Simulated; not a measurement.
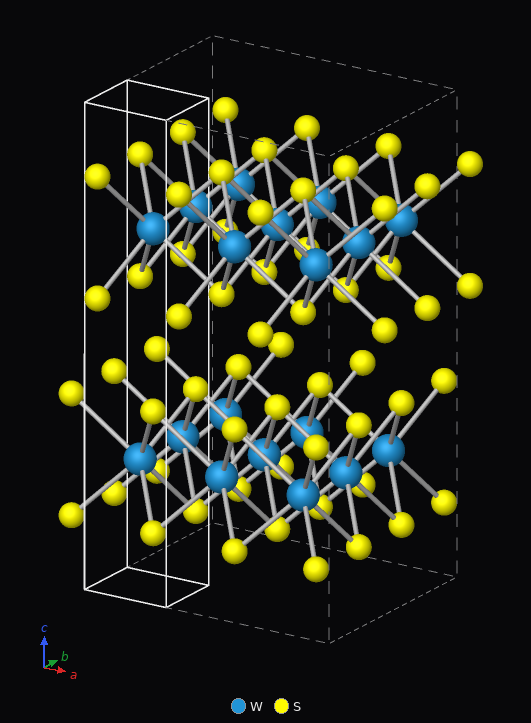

This ball-and-stick model is shown slightly off an axis. The picture spans 3×3×1 cells, one conventional unit cell being drawn with solid lines. A few atoms beyond the faces are included.

WS₂, space group P6_3/mmc (No. 194), a = 3.18 Å, b = 3.18 Å, c = 12.50 Å, α = 90.00°, β = 90.00°, γ = 120.00°.

Results below were computed with an electronic-structure code, DFT PBE+D3(BJ), scalar-relativistic, plane waves, PAW; the settings were a 420 eV plane-wave basis, a 12×12×4 grid in reciprocal space, Gaussian smearing of 0.02 eV, no spin polarisation.

Predict the gap.

Answer. A semiconductor at this level, with a gap of 1.05 eV on the k-mesh (the true edges may lie between mesh points, so the gap can be somewhat smaller).

What is the computed pressure?

Answer. The computed pressure is -1.5 GPa (stretched: it would shrink). The stress isn't hydrostatic: its largest component is 2.1 GPa.

The model was built from a structure as deposited in the Crystallography Open Database. Earlier steps of the study may have refined or changed the cell and positions. It was the input of a calculation with the program.

Time and hardware: a run of the PBE+D3(BJ) single point behind this (6 atoms in its input) needed 3.4 s of wall time on one thread of AMD EPYC 9R45 (Zen 5), with a peak memory of 0.49 GiB. The host was shared, so the time is rough. The program was a development build.
